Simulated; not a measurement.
# Angle-resolved view of bilayer T-SnO2

Aim: the bands that angle-resolved photoemission would see on bilayer T-SnO2, and the vacuum level.

Method: DFT, PBEsol, plane-wave PAW, default files, scalar-relativistic, in the first sound run; inputs show where later runs differ.

## Step 1: Starting point

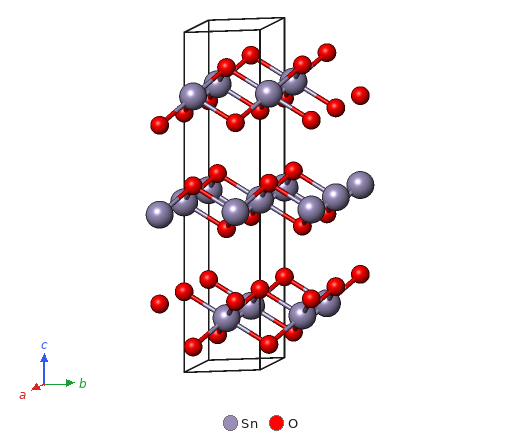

The cell as given, slightly off an axis (tin purple, oxygen red). 2×2×1 cells are drawn. This picture shows the conventional cell, with its axes. Bonds to atoms that aren't drawn are left out. Some periodic images of atoms are drawn too.

## Step 2: The crystal that the slab is cut from

The crystal itself, as given and without relaxation, is the reference for what the surface changes.

Contents of input.yaml:

```yaml
crystal:
  lattice:
    - [1.6170930752, 0.9336291223, 4.800592584]
    - [-1.6170930752, 0.9336291223, 4.800592584]
    - [0.0, -1.8672582446, 4.800592584]
  atoms:
    - { symbol: Sn, position: [0.5, 0.5, 0.5] }
    - { symbol: O, position: [0.76283, 0.76283, 0.76283] }
    - { symbol: O, position: [0.23717, 0.23717, 0.23717] }
kpoints:
  mp_grid: { grid: [8, 8, 8] }
scf:
  occupations: { method: fermi_dirac, width: 0.02 }
  n_extra_bands: 4
hamiltonian:
  xc: pbesol
  pseudopotentials: { kind: paw }
output:
  forces: true
  stress: true
```

Started as:

```
$ dft run input.yaml --threads 2 --pin off --max-ram 4096MiB --backend cpu --events-out ev --progress --plain --runs-dir out
```

Numbers of over 12 decimals in the logs are rounded to 6 here.

What it wrote:

```text
basis.fft_grid_basis auto: the FFT boxes are laid along the combinations [[1, 0, -1], [0, 1, -1], [0, 0, 1]] of the cell's own vectors, 3.234, 3.234 and 5.151 Å long. The dense box has 24×24×36 points. Along the cell's own vectors, as sized, it would have 36×36×36, 2.25 times as many. Of the 12 symmetry operations that the crystal satisfies within crystal.symmetry.tolerance (time reversal apart; of a slab, those that [...]
scf.n_extra_bands = 4 over 13 filled bands (N_el = 26.0): the run solves 17 bands
Engine: dft, x86_64-unknown-linux-gnu
Pseudopotentials: kind: paw
Pseudopotential: Sn, paw, valence charge 14, recommended cutoff 420 eV (normal), Sn.paw
Pseudopotential: O, paw, valence charge 6, recommended cutoff 420 eV (normal), O.paw
Functional definition: PBEsol
  exchange = pbesol_x
  correlation = pbesol_c
Crystal: 3 atoms, lattice volume = 43.487 Å³
Basis set: ecut = 420 eV, 863 PW (Γ), FFT grids on a1−a3, a2−a3, a3, exchange–correlation on 48×48×72 points (8 copies of the dense FFT grid, shifted against one another)
Bands: 17, of which v1, the nominal top of the filled ones, is band 13 counted from 1 (12 counted from 0)
Symmetry: 12 space group operations
Space group: R-3m (ITA 166), of the structure as read, at distance tolerance 3.5e-5 Å
k-points: 65 of 512
Non-local potential: Sn, projectors of the file, l = 0: 2, l = 1: 2, l = 2: 2, l = 3: 2
Non-local potential: O, projectors of the file, l = 0: 2, l = 1: 2, l = 2: 1
PAW form: soft (Blöchl's): semilocal exchange-correlation on the pseudo side does not see the compensation charge
PAW frozen core: Sn, regenerated for the run's functional, and the local potential with it (the file was generated under x = pbe(κ = 0.804, μ = 0.219515), c = pbe(β = 0.066725))
PAW frozen core: O, regenerated for the run's functional, and the local potential with it (the file was generated under x = pbe(κ = 0.804, μ = 0.219515), c = pbe(β = 0.066725))
PAW one-centre angular grid: Sn, 590 points (default); XC on 64 Gauss nodes
PAW one-centre angular grid: O, 110 points (default); XC on 64 Gauss nodes
Initial density: superposition of atomic densities (neutral atoms: chi_scale 0, normalization atom), corrected by the library's trained network
Initial wavefunctions: pseudopotential atomic-orbital guess
Functional: x = pbesol(κ = 0.804, μ = 0.123457), c = pbesol(β = 0.046)
SCF iter   1: F=—  HF=-7071.018885 eV  |F-HF|=—  |Δ(HF+E_count)|=         —  Δρ=1.39e-2  dr2=7.12e-2  ethr=1.77e-3  ⟨swp⟩=6.3  Hψ=6014  notcnv=0
preconditioner: auto → none  [insulator: Δε(μ)=1.753 eV  Ē_g=19.486 eV  σ=0.020 eV  W_gap=1.00  n_scr=14 (ndim 8)  ℏωp=28.7 eV  f_vac=0.168  D(μ)=0.00/eV (n_scr^D=0)  ε∞_Penn≈3.2]
SCF iter   2: F=—  HF=-7071.005146 eV  |F-HF|=—  |Δ(HF+E_count)|=   1.37e-2  Δρ=8.00e-3  dr2=2.18e-2  ethr=2.74e-4  ⟨swp⟩=2.0  Hψ=2348  notcnv=0
SCF iter   3: F=—  HF=-7070.998771 eV  |F-HF|=—  |Δ(HF+E_count)|=   6.38e-3  Δρ=9.49e-4  dr2=2.21e-4  ethr=8.37e-5  ⟨swp⟩=2.1  Hψ=1747  notcnv=0
SCF iter   4: F=—  HF=-7070.998799 eV  |F-HF|=—  |Δ(HF+E_count)|=   2.77e-5  Δρ=2.36e-4  dr2=1.07e-5  ethr=8.51e-7  ⟨swp⟩=2.0  Hψ=1990  notcnv=0
SCF iter   5: F=—  HF=-7070.998807 eV  |F-HF|=—  |Δ(HF+E_count)|=   8.31e-6  Δρ=5.40e-5  dr2=9.74e-7  ethr=4.11e-8  ⟨swp⟩=2.0  Hψ=1880  notcnv=0
SCF iter   6: F=-7070.998807 eV  HF=-7070.998807 eV  |F-HF|=1.06e-8  |Δ(HF+E_count)|=   2.40e-7  Δρ=1.25e-5  dr2=3.76e-8  ethr=3.85e-10  ⟨swp⟩=5.0  Hψ=4296  notcnv=0
SCF 1 converged in 6 iterations: F = -7070.998807 eV  dr2 = 3.76e-8
  greatest PAW one-centre occupation: 0.996 electrons in one spin orbital (limit 2), on the Sn atom at site 0 (counted from 0), in its partial waves of l = 2
SCF converged after 6 iterations
Free energy (F): -7070.998807 eV
Harris-Foulkes:  -7070.998807 eV  (|F-HF|=1.06e-8)
Internal energy: -7070.998807 eV  (E = F + TS)
E sigma→0 (E₀):  -7070.998807 eV
Fermi energy:    6.936199 eV
--- Per-component energies (eV) ---
  E_band       = -135.145266
  E_kinetic    = 536.174086
  E_local      = -1979.019372  (includes V_loc(G=0)·N_el)
  E_nonlocal   = 68.605228
  E_hartree    = 980.053332
  E_xc         = -521.584361
  E_vxc        = -280.306651  (∫ρ·V_xc dr)
  E_paw        = -4379.089723  (= ΣΔE_a)
  E_vpaw       = -440.715935  (= ΣTr[D̂ρ^β])
  E_aug_tail   = 0.004785  (compensation charges beyond the density's cutoff)
  E_ewald      = -1776.498197
  E_core_change = 0.355416  (= ΣΔE_core)
  E_smearing   = -0.000000  (= −TS)
  E_closure    = 0.000000  (closes the sum)
  Σ components = -7070.998807   (vs F -7070.998807, Δ=0.00e0)
--- Forces (eV/Å), atoms counted from 1 ---
  atom   1  Sn     0.00000000     0.00000000     0.00000000
  atom   2  O      0.00000000     0.00000000     0.39431926
  atom   3  O     -0.00000000    -0.00000000    -0.39431926
  max |Σ_I F_I| component: 9.25e-18 eV/Å
--- Stress (GPa, compression-positive) ---
       -5.813771      -0.000000      -0.000000
       -0.000000      -5.813771       0.000000
       -0.000000       0.000000      -3.750540
  P = ⅓ Tr σ = -5.1260 GPa (-51.260 kbar)
```

It took 2.8 s on 2 threads of AMD EPYC 7R43, shared host; peak memory 0.39 GiB.

This step gave:

```
free energy         : -7070.9988 eV
Fermi energy        : 6.936 eV
gap by band count   : 1.870 eV
symmetry operations : 12
pressure            : -5.126 GPa
```

At this lattice the functional leaves a pressure of -5.1 GPa, which narrows the bands against the functional's own equilibrium.

The run ends at a pressure of -5.13 GPa, with forces up to 0.39 eV/Å.

## Step 3: Relaxation

System of this step: SnO2. The cell holds 6 atoms: 4 O and 2 Sn. Cell: a = 3.234 Å, b = 3.234 Å, c = 21.831 Å, α = 90.0°, β = 90.0°, γ = 120.0°. It derives from SnO2. How the cell was made: sheets cut from a layered crystal; 2 sheets. Regions: L1, 1 atom (1 O); L2, 1 atom (1 Sn); L3, 1 atom (1 O); mid, 1 atom (1 O); rest, 2 atoms (1 Sn and 1 O). Vacuum lies along c.

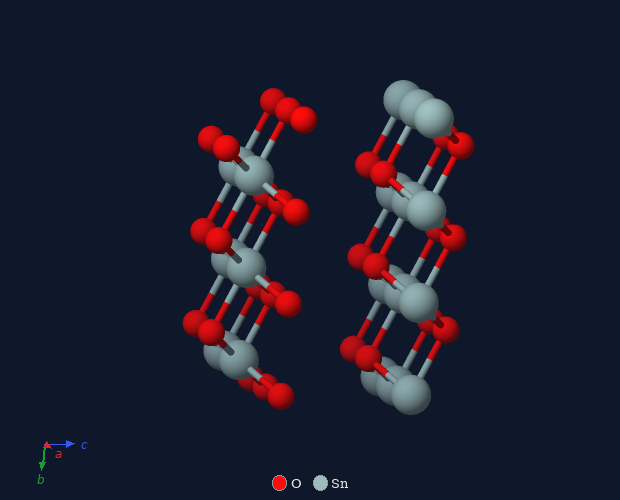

The cell of this step (oxygen red, tin teal). Bonds to atoms that aren't drawn are left out. 2×3×1 cells are drawn. Some periodic images of atoms are drawn too.

The cut or typed positions aren't at rest, and spectra shift with geometry, so the relaxation comes first. A dispersion term is on, which sets the spacing of the sheets.

Contents of input.yaml:

```yaml
crystal:
  lattice:
    - [3.23418615, 0.0, 0.0]
    - [-1.617093075, 2.800887367, 0.0]
    - [0.0, 0.0, 21.8313392589]
  atoms:
    - { symbol: O, position: [0.666666667, 0.333333333, 0.656457173] }
    - { symbol: Sn, position: [0.0, 1.0, 0.609947276] }
    - { symbol: O, position: [0.333333333, 0.666666667, 0.56343738] }
    - { symbol: O, position: [0.0, 0.0, 0.43656262] }
    - { symbol: Sn, position: [0.333333333, 0.666666667, 0.390052724] }
    - { symbol: O, position: [0.666666667, 0.333333333, 0.343542827] }
kpoints:
  mp_grid: { grid: [6, 6, 1] }
scf:
  occupations: { method: fermi_dirac, width: 0.02 }
  n_extra_bands: 8
hamiltonian:
  xc: pbesol
  pseudopotentials: { kind: paw }
  dispersion: d3bj
output:
  forces: true
  write_potential: true
  volumetric_format: []
relax:
  f_tol: 0.03
  max_steps: 45
```

What it wrote:

```text
[...]
Crystal: 6 atoms, lattice volume = 197.761 Å³
Basis set: ecut = 420 eV, 3949 PW (Γ), exchange–correlation on 48×48×300 points (8 copies of the dense FFT grid, shifted against one another)
Bands: 34, of which v1, the nominal top of the filled ones, is band 26 counted from 1 (25 counted from 0)
Symmetry: 12 space group operations
[...]
k-points: 7 of 36
[...]
SCF iter   1: F=—  HF=-14142.716036 eV  |F-HF|=—  |Δ(HF+E_count)|=         —  Δρ=9.55e-3  dr2=1.56e-1  ethr=1.77e-3  ⟨swp⟩=10.1  Hψ=1373  notcnv=0
[...]
SCF iter   6: F=-14142.675384 eV  HF=-14142.675380 eV  |F-HF|=4.52e-6  |Δ(HF+E_count)|=   2.86e-5  Δρ=6.01e-5  dr2=3.96e-6  ethr=4.33e-8  ⟨swp⟩=12.7  Hψ=2369  notcnv=0
SCF 1 converged in 6 iterations: F = -14142.675384 eV  dr2 = 3.96e-6
[...]
relax step   1: F+E_penalty+E_count = -14142.67538428 eV  Δ(F+E_penalty+E_count) = +0.000e0 eV  max|allowed force component| = 3.980e-1 eV/Å  Δτ_max = 0.0000 Å  (6 SCF iters, dr2 threshold 2.25e-5 eV, accepted)
[...]
iter 1 solved again at ethr=7.74e-4 eV; its pass at ethr=3.10e-3 eV (dr2=4.03e-1 eV) is discarded
[...]
SCF iter   7: F=-14142.746743 eV  HF=-14142.746742 eV  |F-HF|=1.83e-6  |Δ(HF+E_count)|=   1.24e-5  Δρ=5.03e-5  dr2=2.06e-6  ethr=1.90e-8  ⟨swp⟩=14.1  Hψ=2488  notcnv=0
SCF 2 converged in 7 iterations: F = -14142.746743 eV  dr2 = 2.06e-6
relax step   2: F+E_penalty+E_count = -14142.74674343 eV  Δ(F+E_penalty+E_count) = -7.136e-2 eV  max|allowed force component| = 7.399e-2 eV/Å  Δτ_max = 0.1933 Å  (7 SCF iters, dr2 threshold 9.90e-6 eV, accepted)
[...]
SCF iter  10: F=-14142.775457 eV  HF=-14142.775457 eV  |F-HF|=1.52e-9  |Δ(HF+E_count)|=   6.85e-8  Δρ=1.32e-6  dr2=2.19e-9  ethr=1.92e-10  ⟨swp⟩=11.1  Hψ=1884  notcnv=0
SCF 3 converged in 10 iterations: F = -14142.775457 eV  dr2 = 2.19e-9
relax step   3: F+E_penalty+E_count = -14142.77545665 eV  Δ(F+E_penalty+E_count) = -2.871e-2 eV  max|allowed force component| = 1.337e-1 eV/Å  Δτ_max = 0.1950 Å  (10 SCF iters, accepted)
[...]
relax step   4: F+E_penalty+E_count = -14142.77606901 eV  Δ(F+E_penalty+E_count) = -6.124e-4 eV  max|allowed force component| = 1.232e-1 eV/Å  Δτ_max = 0.0087 Å  (6 SCF iters, dr2 threshold 1.12e-6 eV, accepted)
[...]
relax step   5: F+E_penalty+E_count = -14142.77685888 eV  Δ(F+E_penalty+E_count) = -7.899e-4 eV  max|allowed force component| = 6.552e-3 eV/Å  Δτ_max = 0.0187 Å  (5 SCF iters, dr2 threshold 1.29e-5 eV, accepted)
[...]
SCF iter   4: F=-14142.776859 eV  HF=-14142.776859 eV  |F-HF|=4.38e-8  |Δ(HF+E_count)|=   2.33e-8  Δρ=5.25e-6  dr2=7.29e-8  ethr=1.92e-10  ⟨swp⟩=10.4  Hψ=1788  notcnv=0
SCF 6 converged in 4 iterations: F = -14142.776859 eV  dr2 = 7.29e-8
relax step   6: F+E_penalty+E_count = -14142.77685928 eV  Δ(F+E_penalty+E_count) = -4.024e-7 eV  max|allowed force component| = 5.914e-3 eV/Å  Δτ_max = 0.0000 Å  (4 SCF iters, accepted)
NSCF: frozen V_eff on 7 k-points
the band table was solved once a step of the walk had ended and its energy, with any forces and stress, was formed, with the checks that follow a solve (1666 applications of the Hamiltonian). They found nothing against the state; the energy, forces and stress were not computed again (output.eigenvalues in the input reference)
WARN: The output density's exchange-correlation potential varies sharply where the density is thin. Do not read a vacuum level from v_tot or v_xc, or from such a field of the output density. On a cell that repeats whose density bears no net charge and no dipole along the vacuum's axis use v_es (v_loc + v_h of the components); under efield.dipole_correction with no amplitude use v_es + v_field, which holds any externa [...]
SCF converged after 4 iterations
Free energy (F): -14142.776859 eV
[...]
Internal energy: -14142.776859 eV  (E = F + TS)
E sigma→0 (E₀):  -14142.776859 eV
Fermi energy:    -0.842553 eV
[...]
--- Forces (eV/Å), atoms counted from 1 ---
  atom   1  O     -0.00000000    -0.00000000     0.00164787
  atom   2  Sn    -0.00000000     0.00000000    -0.00591426
  atom   3  O      0.00000000     0.00000000    -0.00066550
  atom   4  O     -0.00000000    -0.00000000     0.00066550
  atom   5  Sn     0.00000000    -0.00000000     0.00591426
  atom   6  O      0.00000000     0.00000000    -0.00164787
  max |Σ_I F_I| component: 2.30e-17 eV/Å
--- Band table (eV; the first three rows and the last of 7) ---
  k-point 0: bands = [... 22 lower, -2.9335, -2.8635, -2.8635, -2.2320, 0.1893, 1.2866, 3.6340, 3.8563, ... 4 higher]
  k-point 1: bands = [... 22 lower, -2.7248, -2.5833, -2.4641, -1.9878, 1.4928, 2.0835, 4.4628, 4.6383, ... 4 higher]
  k-point 2: bands = [... 22 lower, -2.6186, -2.4039, -2.4014, -1.9925, 3.0254, 3.2012, 4.9074, 5.6249, ... 4 higher]
  k-point 6: bands = [... 22 lower, -2.3072, -2.2498, -2.2498, -2.0551, 4.2326, 4.2326, 7.5873, 7.5873, ... 4 higher]
--- Relaxed structure (6 steps of the walk, 6 accepted, 0 SCFs on fresh bases) ---
  F+E_penalty+E_count = -14142.77685928 eV   max|allowed force component| = 5.914e-3 eV/Å
  atoms:
    - { symbol: O, position: [0.666667, 0.333333, 0.639310] }
    - { symbol: Sn, position: [5.551115123125783e-17, 1.0, 0.594190] }
    - { symbol: O, position: [0.333333, 0.666667, 0.549845] }
    - { symbol: O, position: [1.0186189595222154e-17, 0, 0.450155] }
    - { symbol: Sn, position: [0.333333, 0.666667, 0.405810] }
    - { symbol: O, position: [0.666667, 0.333333, 0.360690] }
```

Wall time 18 s (2 threads); peak memory 0.51 GiB; 34 s of CPU time.

Step by step:

```tsv
step	energy less that of the first step (eV)	largest force component (eV/Å)
1	0.0000	0.3980
2	-0.0714	0.0740
3	-0.1001	0.1337
4	-0.1007	0.1232
5	-0.1015	0.0066
6	-0.1015	0.0059
```

Forces are held to the 12 operations that the run works with; a distortion that breaks them can't arise in this run.

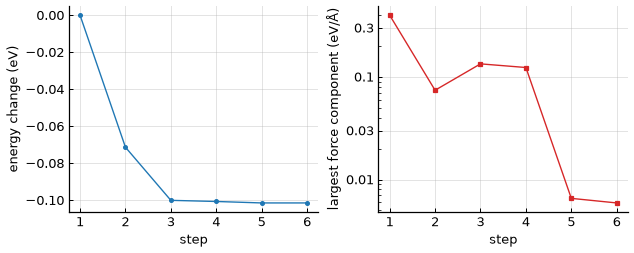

Energy and largest force along the relaxation.

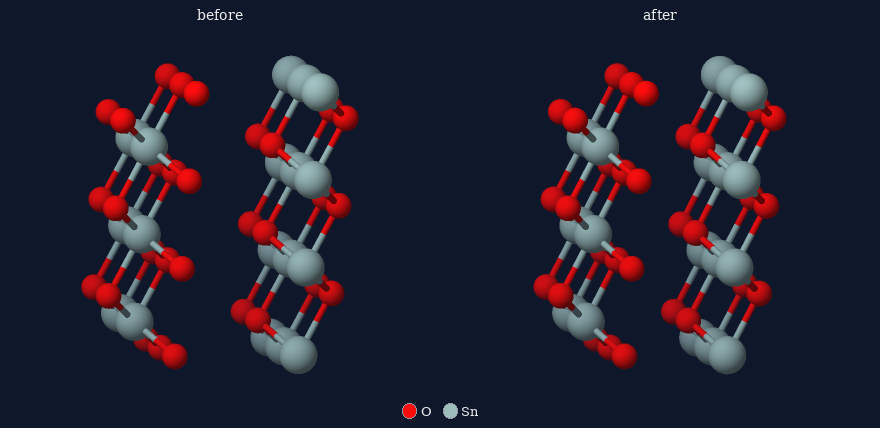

The structure before and after the relaxation, drawn at the same scale. Bonds to atoms that aren't drawn are left out.

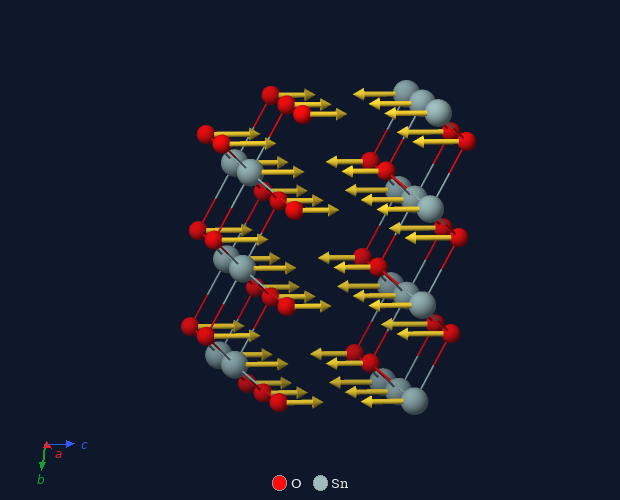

Displacements in the relaxation, exaggerated; the longest in the cell stands for 0.37 Å. Bonds to atoms that aren't drawn are left out. 2×3×1 cells are drawn. Some periodic images of atoms are drawn too.

The atoms that moved most (Å):

```tsv
atom	dx	dy	dz	length
O6	0.000	0.000	0.374	0.374
O1	0.000	0.000	-0.374	0.374
Sn2	0.000	0.000	-0.344	0.344
Sn5	0.000	0.000	0.344	0.344
O3	0.000	0.000	-0.297	0.297
O4	0.000	0.000	0.297	0.297
```

Final coordinates:

```cif
data_structure
_symmetry_space_group_name_H-M 'P 1'
_symmetry_Int_Tables_number 1
_cell_length_a 3.2342
_cell_length_b 3.2342
_cell_length_c 21.8313
_cell_angle_alpha 90.000
_cell_angle_beta 90.000
_cell_angle_gamma 120.000
_cell_volume 197.76
loop_
_atom_site_label
_atom_site_type_symbol
_atom_site_fract_x
_atom_site_fract_y
_atom_site_fract_z
_atom_site_occupancy
O1 O 0.66667 0.33333 0.63931 1
Sn2 Sn 0.00000 0.00000 0.59419 1
O3 O 0.33333 0.66667 0.54985 1
O4 O 0.00000 0.00000 0.45015 1
Sn5 Sn 0.33333 0.66667 0.40581 1
O6 O 0.66667 0.33333 0.36069 1
```

A gap read on the k-mesh alone can miss the band edges.

This step gave:

```
free energy                                                         : -14142.7769 eV
Fermi energy                                                        : -0.8426 eV
gap on the k-mesh                                                   : 2.110 eV
ionisation potential, upper face                                    : 8.154 eV
upper vacuum level less the lowest empty level (Kohn–Sham affinity) : 6.043 eV
ionisation potential, lower face                                    : 8.154 eV
```

The relaxation ends 17 meV an atom lower, with a largest force component of 0.0059 eV/Å.

(Part 1 of 3 ends here.)

[Logs are printed without paths, hosts, clocks, repeated set-up lines and the standing remarks that a program may print on its own settings, such as how far it seeks lower states.]

[Hosts, paths, dates, database ids (printed as entryN), source tags and the programs' standing remarks are cut or masked in the printed files.]

[Maps of the electrostatic potential energy from the program leave out the sawtooth potential of an applied field or a dipole correction, so their vacuum need not be flat; work functions include it.]
